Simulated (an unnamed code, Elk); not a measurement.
## Cost against accuracy in the optics of MoSeS (model structure)

Settings are changed, step by step, from a base run on MoSeS (model structure). The structure is a model built here, which may or may not match a known phase. The cell is first relaxed with the unnamed code.

Method: DFT, PBE, all-electron APW+lo, Dirac cores, scalar-relativistic bands, independent-particle optical response without local fields, in Elk 11.2.3 (patched build).

### Step 1. Set-up

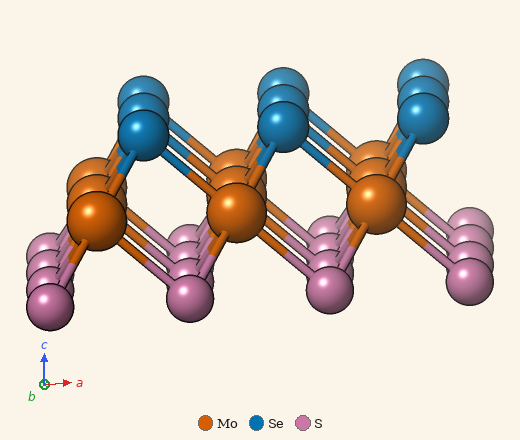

The cell as given, nearly edge on (molybdenum orange, selenium blue, sulfur pink). 3×3×1 cells are drawn. Bonds to atoms that aren't drawn are left out. Some periodic images of atoms are drawn too.

The cell holds 3 atoms: 1 Mo, 1 Se and 1 S. Its edges and angles: a = 3.289 Å, b = 3.289 Å, c = 30.142 Å, α = 90.0°, β = 90.0°, γ = 60.0°. The S of the upper face replaced by Se in a single layer of MoS2. Vacuum lies along c. The height across the vacuum is the one that the program set for its solve, not the one typed.

### Step 2. Relaxation

Spectra hang on bond lengths, so the cell is first brought to its minimum.

This step: DFT, PBE, plane-wave PAW, default files, scalar-relativistic, relaxation (unnamed code).

Contents of input.yaml:

```yaml
crystal:
  lattice:
    - [3.28860577, 0.0, 0.0]
    - [1.64430288, 2.84801614, 0.0]
    - [0.0, 0.0, 19.05749833]
  atoms:
    - { symbol: Mo, position: [0.33333333, 0.33333333, 0.5] }
    - { symbol: Se, position: [0.66666667, 0.66666667, 0.58319284] }
    - { symbol: S, position: [0.0, 0.0, 0.41680716] }
  periodic: [true, true, false]
kpoints:
  mp_grid: { grid: [8, 8, 1] }
scf:
  occupations: { method: fermi_dirac, width: 0.05 }
hamiltonian:
  xc: pbe
output:
  forces: true
  stress: true
relax:
  f_tol: 0.02
  max_steps: 50
  cell: {}
```

Run with:

```console
$ dft run input.yaml --threads 2 --pin off --max-ram 5120MiB --backend cpu --events-out ev --progress --plain --runs-dir out
```

Numbers of over 12 decimals in the logs are rounded to 6 here.

Output:

```text
[...]
F+E_penalty+E_count = -11328.74912822 eV   max|allowed force component| = 1.691e-2 eV/Å   (the final SCF, on the basis selected at the relaxed cell)
  cell:  # Å, volume = 271.6315 Å³
    - [3.225821, 2.8316383353755955e-9, 0]
    - [1.612910, 2.793643, 0]
    - [0, 0, 30.141790]
  atoms:
    - { symbol: Mo, position: [0.333333, 0.333333, 0.313393] }
    - { symbol: Se, position: [0.666667, 0.666667, 0.372621] }
    - { symbol: S, position: [0, -3.911438992538194e-19, 0.262378] }
[key lines of the parts left out:]
SCF converged after 7 iterations
Free energy (F): -11328.749128 eV
Fermi energy:    -4.844290 eV
P = ½ c Tr σ = -0.0369 N/m
```

The job ended after 14 s (2 threads of Arm Neoverse V2, shared host; peak memory 0.47 GiB; 27 s of CPU time).

With the open boundary the program solves in a cell lengthened to 30.1 Å along the normal; volumes below are of that cell.

The steps of the relaxation:

| step | energy less that of the first step (eV) | largest force component (eV/Å) | volume (Å³) |
| --- | --- | --- | --- |
| 1 | 0.0000 | 2.4758 | 282.31 |
| 2 | -0.1688 | 0.3867 | 277.17 |
| 3 | -0.1799 | 0.3006 | 272.34 |
| 4 | -0.1833 | 0.0169 | 271.63 |
| 5* | -0.1831 | 0.0169 | 271.63 |

Relaxation steps marked * repeat the geometry before them on a plane-wave basis chosen anew for their cell, so energy and pressure can jump there.

Forces are held to the 6 operations that the run works with; a distortion that breaks them can't arise in this run.

| cell as run | before | after | change |
| --- | --- | --- | --- |
| a (Å) | 3.289 | 3.226 | -1.9 % |
| b (Å) | 3.289 | 3.226 | -1.9 % |

The atoms that moved most (Å, along periodic axes as changes of fractional coordinates times the final cell, across vacuum about the mean position):

| atom | dx | dy | dz | length |
| --- | --- | --- | --- | --- |
| Se2 | 0.000 | 0.000 | 0.117 | 0.117 |
| Mo1 | 0.000 | 0.000 | -0.083 | 0.083 |
| S3 | 0.000 | 0.000 | -0.035 | 0.035 |

Final coordinates:

```xyz
3
Lattice="3.2258 0.0000 0.0000 1.6129 2.7936 0.0000 0.0000 0.0000 30.1418" Properties=species:S:1:pos:R:3
Mo    1.6129    0.9312    9.4462
Se    3.2258    1.8624   11.2315
S     0.0000    0.0000    7.9085
```

The relaxation ends with a largest force component of 0.017 eV/Å.

### Step 3. Ground state

The self-consistent density comes first; it also tells whether there is a gap, which decides the occupations and the need for a Drude term.

This step: DFT, PBE, all-electron APW+lo, Dirac cores, scalar-relativistic bands, ground state (Elk 11.2.3 (patched build)).

The cell differs from the one that the last finished run ended in (c 30.142 → 19.057 Å).

Contents of elk.in:

```
tasks
  0
  120

xctype
  20

nempty
  10

lorbcnd
  .true.

rgkmax
  7.0

swidth
  0.0018375

maxscl
  100

epsengy
  1e-05

sppath
  './'

avec
  6.0959174769 0.0000000053 0.0000000000
  3.0479587338 5.2792193969 0.0000000000
  0.0000000000 0.0000000000 36.0134524642

atoms
  3
  'Mo.in'
  1
  0.3333333333 0.3333333333 0.4935047106   0.000 0.000 0.000
  'Se.in'
  1
  0.6666666667 0.6666666667 0.5871818049   0.000 0.000 0.000
  'S.in'
  1
  0.0000000000 1.0000000000 0.4128181951   0.000 0.000 0.000

ngridk
  12 12 1
```

Run with:

```console
$ OMP_NUM_THREADS=2 elk
```

Output:

```text
┌─────────────────────────┐
│ Elk code version 11.2.3 │
└─────────────────────────┘

All units are atomic (Hartree, Bohr, etc.)

┌─────────────────────────────────────────────────┐
│ Ground-state run starting from atomic densities │
└─────────────────────────────────────────────────┘

Lattice vectors :
   6.095917477      0.5300000000E-08   0.000000000
   3.047958734       5.279219397       0.000000000
   0.000000000       0.000000000       36.01345246

Reciprocal lattice vectors :
   1.030720205     -0.5950865865       0.000000000
[...]
muffin-tins (core leakage)
  species : 1 (Mo)
[...]
species : 2 (Se)
   atom 1                    :    32.48797290     (  0.6200158200E-04)
  species : 3 (S)
   atom 1                    :    14.14750076     (  0.1678768128E-03)
 total in muffin-tins        :    86.64428679
 total calculated charge     :    91.99884746
 total charge                :    92.00000000
 error                       :   0.1152543562E-02

┌──────────────────────────────┐
│ Self-consistent loop stopped │
└──────────────────────────────┘

Warning : core states of species 3 leak from the muffin-tin :   0.1678768128E-03

Wrote STATE.OUT
[key lines of the parts left out:]
total energy                :     -6879.0722297468
```

This step gave:

| Property | Result |
| --- | --- |
| total energy | -6879 Ha |
| Fermi energy | -0.6036 eV |
| DOS at the Fermi level | 0.7732 states/eV/cell |

There are states at the Fermi level within the smearing, so the occupations stay smeared and the carriers get a Drude term.

### Step 4. Independent particles

With the density converged, the vertical transitions are summed over the zone.

This step: DFT, PBE, all-electron APW+lo, Dirac cores, scalar-relativistic bands, independent-particle optical response without local fields (Elk 11.2.3 (patched build)).

Edit elk.in of step 3 so:

```diff
@@ -1,4 +1,10 @@
 tasks
-  0
-  120
+  121
+
+optcomp
+  1 1
+  3 3
+
+intraband
+  .true.
 
@@ -17,9 +23,7 @@
 swidth
-  0.0018375
+  0.0055124
 
-maxscl
-  100
-
-epsengy
-  1e-05
+wplot
+  400 100 0
+  0.0 0.91873
```

Run with:

```console
$ OMP_NUM_THREADS=2 elk
```

Output:

```text
┌─────────────────────────────────┐
│ Elk code version 11.2.3 started │
└─────────────────────────────────┘

Info(readinput): the functional depends on the density's gradient
 muffin-tin radial points multiplied by    2.00000
 (not where nrmtscf is given)

┌────────────────────┐
│ Current task : 121 │
└────────────────────┘
Info(checkmt): changed muffin-tin radius of species 1 (Mo) from   2.6000 to   2.4351
Info(checkmt): changed muffin-tin radius of species 2 (Se) from   2.4000 to   2.3902
Info(checkmt): changed muffin-tin radius of species 3 (S) from   2.2000 to   2.0689

Info(findsymcrys): atomic basis shift (lattice) :
  0.6666666667      0.6666666667      0.5064952894
See GEOMETRY.OUT for new atomic positions

Info(dielectric):
 dielectric tensor written to EPSILON_ij.OUT
 optical conductivity written to SIGMA_ij.OUT
 plasma frequency written to PLASMA_ij.OUT
 for components
  i = 1, j = 1
  i = 3, j = 3

┌──────────────────┐
│ Elk code stopped │
└──────────────────┘
```

The absorbance of the free sheet, E ∥ x has structure finer than the step of the table below, so its rows give means over 0.5 eV, whole bins alone (the curve runs from 0.312 to 16.3 eV). Peaks (eV: height): 1.44: 14.1, 4.69: 14.9, 5.25: 14.9, 7.00: 10.7, 9.12: 12.7, 10.25: 14.9, 11.25: 14.6.

Sum at mesh points, not converged in k. Absorbance of the free sheet, E ∥ x against photon energy; means over each step:

| photon energy (eV) | absorbance of the free sheet, E ∥ x (%) |
| --- | --- |
| 1.0 | 9.84 |
| 1.5 | 13.3 |
| 2.0 | 10.4 |
| 2.5 | 8.95 |
| 3.0 | 7.62 |
| 3.5 | 9.30 |
| 4.0 | 10.7 |
| 4.5 | 13.6 |
| 5.0 | 13.2 |
| 5.5 | 14.3 |
| 6.0 | 11.7 |
| 6.5 | 9.57 |
| 7.0 | 9.87 |
| 7.5 | 7.74 |
| 8.0 | 7.07 |
| 8.5 | 8.80 |
| 9.0 | 12.2 |
| 9.5 | 11.3 |
| 10.0 | 12.8 |
| 10.5 | 14.4 |
| 11.0 | 13.8 |
| 11.5 | 12.3 |
| 12.0 | 11.1 |
| 12.5 | 10.1 |
| 13.0 | 8.90 |
| 13.5 | 8.96 |
| 14.0 | 8.39 |
| 14.5 | 8.59 |
| 15.0 | 6.89 |
| 15.5 | 5.73 |
| 16.0 | 4.60 |

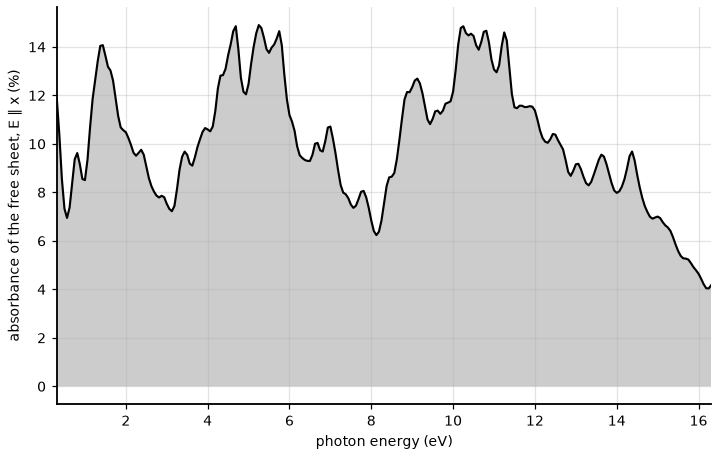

Absorbance of the free sheet, E ∥ x, plotted against photon energy.

### Step 5. Ground state for the next step

The next step needs wave functions with its own mesh, basis or number of states, so the ground state is restarted with them.

This step: DFT, PBE, all-electron APW+lo, Dirac cores, scalar-relativistic bands, ground state (Elk 11.2.3 (patched build)).

Edit elk.in of step 4 so:

```diff
@@ -1,10 +1,4 @@
 tasks
-  121
-
-optcomp
-  1 1
-  3 3
-
-intraband
-  .true.
+  1
+  120
 
@@ -23,7 +17,9 @@
 swidth
-  0.0055124
+  0.0018375
 
-wplot
-  400 100 0
-  0.0 0.91873
+maxscl
+  100
+
+epsengy
+  1e-05
 
@@ -50,2 +46,2 @@
 ngridk
-  12 12 1
+  7 7 1
```

Run with:

```console
$ OMP_NUM_THREADS=2 elk
```

Output:

```text
entropic           :    -0.69097168342174E-03
 total energy                :     -6879.0582233967

Density of states at Fermi energy :    60.58225521
 (states/Hartree/unit cell)

Estimated indirect band gap :   0.4438763930E-02
 from k-point 12 to k-point 8
Estimated direct band gap   :   0.6578636617E-02
 at k-point 12

Charges :
 core                        :    56.00000000
 valence                     :    36.00000000
 interstitial                :    5.355733398
 muffin-tins (core leakage)
  species : 1 (Mo)
[...]
muffin-tins (core leakage)
  species : 1 (Mo)
[...]
species : 2 (Se)
   atom 1                    :    32.48832774     (  0.6200741665E-04)
  species : 3 (S)
   atom 1                    :    14.14773764     (  0.1678867445E-03)
 total in muffin-tins        :    86.64491796
 total calculated charge     :    91.99887346
 total charge                :    92.00000000
 error                       :   0.1126538673E-02

┌──────────────────────────────┐
│ Self-consistent loop stopped │
└──────────────────────────────┘

Warning : core states of species 3 leak from the muffin-tin :   0.1678867445E-03

Wrote STATE.OUT
[key lines of the parts left out:]
total energy                :     -6879.0714210654
```

Numbers from this step:

| Item | Value |
| --- | --- |
| Fermi energy | -0.5237 eV |
| DOS at the Fermi level | 2.229 states/eV/cell |

### Step 6. Coarser mesh, 7×7×1

A change of the response mesh tests the sum over the zone.

This step: DFT, PBE, all-electron APW+lo, Dirac cores, scalar-relativistic bands, independent-particle optical response without local fields (Elk 11.2.3 (patched build)).

Edit elk.in of step 5 so:

```diff
@@ -1,4 +1,10 @@
 tasks
-  1
-  120
+  121
+
+optcomp
+  1 1
+  3 3
+
+intraband
+  .true.
 
@@ -17,9 +23,7 @@
 swidth
-  0.0018375
+  0.0055124
 
-maxscl
-  100
-
-epsengy
-  1e-05
+wplot
+  400 100 0
+  0.0 0.91873
```

Run with:

```console
$ OMP_NUM_THREADS=2 elk
```

Output:

```text
┌─────────────────────────────────┐
│ Elk code version 11.2.3 started │
└─────────────────────────────────┘

Info(readinput): the functional depends on the density's gradient
 muffin-tin radial points multiplied by    2.00000
 (not where nrmtscf is given)

┌────────────────────┐
│ Current task : 121 │
└────────────────────┘
Info(checkmt): changed muffin-tin radius of species 1 (Mo) from   2.6000 to   2.4351
Info(checkmt): changed muffin-tin radius of species 2 (Se) from   2.4000 to   2.3902
Info(checkmt): changed muffin-tin radius of species 3 (S) from   2.2000 to   2.0689

Info(findsymcrys): atomic basis shift (lattice) :
  0.6666666667      0.6666666667      0.5064952894
See GEOMETRY.OUT for new atomic positions

Info(dielectric):
 dielectric tensor written to EPSILON_ij.OUT
 optical conductivity written to SIGMA_ij.OUT
 plasma frequency written to PLASMA_ij.OUT
 for components
  i = 1, j = 1
  i = 3, j = 3

┌──────────────────┐
│ Elk code stopped │
└──────────────────┘
```

The sum runs over mesh points 0.32 Å⁻¹ apart with no interpolation, so peaks are partly noise of the mesh, and the Drude plasma energy, a sum over the Fermi surface, isn't converged.

The absorbance of the free sheet has structure finer than the step of the table below, so its rows give means over 0.5 eV, whole bins alone (the curve runs from 0.312 to 16.3 eV). Peaks (eV: height): base run 1.44: 14.1, 4.69: 14.9, 5.25: 14.9, 7.00: 10.7, 9.12: 12.7, 10.25: 14.9, 11.25: 14.6; coarser mesh, 7×7×1 1.06: 19.0, 1.69: 13.9, 4.31: 14.4, 5.00: 18.4, 9.00: 14.9, 10.19: 16.8, 11.19: 13.9.

The runs together. Table of absorbance of the free sheet by photon energy; means over each step:

| photon energy (eV) | base run (%) | coarser mesh, 7×7×1 (%) |
| --- | --- | --- |
| 1.0 | 9.84 | 15.0 |
| 1.5 | 13.3 | 11.1 |
| 2.0 | 10.4 | 10.9 |
| 2.5 | 8.95 | 10.1 |
| 3.0 | 7.62 | 8.50 |
| 3.5 | 9.30 | 9.30 |
| 4.0 | 10.7 | 10.2 |
| 4.5 | 13.6 | 12.7 |
| 5.0 | 13.2 | 15.8 |
| 5.5 | 14.3 | 13.3 |
| 6.0 | 11.7 | 11.0 |
| 6.5 | 9.57 | 11.0 |
| 7.0 | 9.87 | 9.60 |
| 7.5 | 7.74 | 7.15 |
| 8.0 | 7.07 | 7.72 |
| 8.5 | 8.80 | 8.42 |
| 9.0 | 12.2 | 13.0 |
| 9.5 | 11.3 | 10.0 |
| 10.0 | 12.8 | 13.3 |
| 10.5 | 14.4 | 14.9 |
| 11.0 | 13.8 | 13.1 |
| 11.5 | 12.3 | 10.5 |
| 12.0 | 11.1 | 12.3 |
| 12.5 | 10.1 | 10.4 |
| 13.0 | 8.90 | 10.3 |
| 13.5 | 8.96 | 8.70 |
| 14.0 | 8.39 | 7.90 |
| 14.5 | 8.59 | 7.97 |
| 15.0 | 6.89 | 6.88 |
| 15.5 | 5.73 | 5.62 |
| 16.0 | 4.60 | 4.75 |

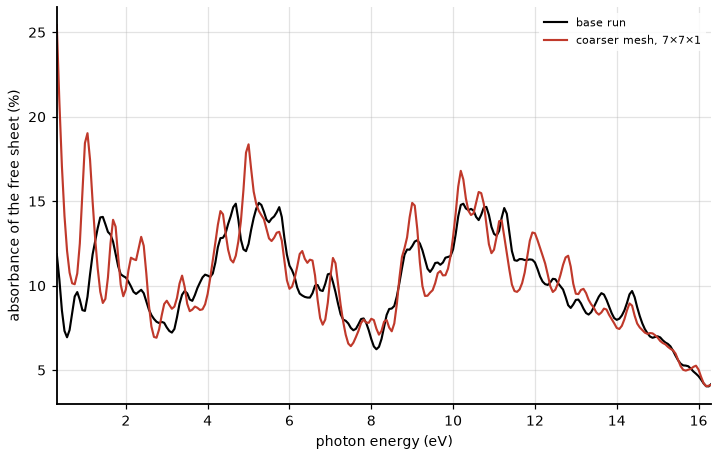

Absorbance of the free sheet, plotted against photon energy.

### Step 7. Outcome

**Reading.** The carriers' damping of 0.15 eV is typed, not computed; it shapes the response at the lowest energies. The run has no spin polarisation; magnetic order or correlation, untested here, could change the spectrum. The curves end at 16 eV, about where the summed bands run out. In the base run the cell is 19.1 Å high, and the in-plane polarisability is (ε − 1) times that height over 4π; a run in another cell uses its own height. In the base run the sum runs over mesh points 0.19 Å⁻¹ apart with no interpolation, so peaks are partly noise of the mesh, and the Drude plasma energy, a sum over the Fermi surface, isn't converged. Besides steps told in other documents, this task had 3 runs with a known fault of program or setting; those not told in a step above aren't shown.

[Machine, clock and banner lines and Python warnings are left out of the logs.]

[Logs are printed without paths, hosts, clocks, repeated set-up lines and the standing remarks that a program may print on its own settings, such as how far it seeks lower states.]

[Hosts, paths, dates, database ids (printed as entryN), source tags and the programs' standing remarks are cut or masked in the printed files.]
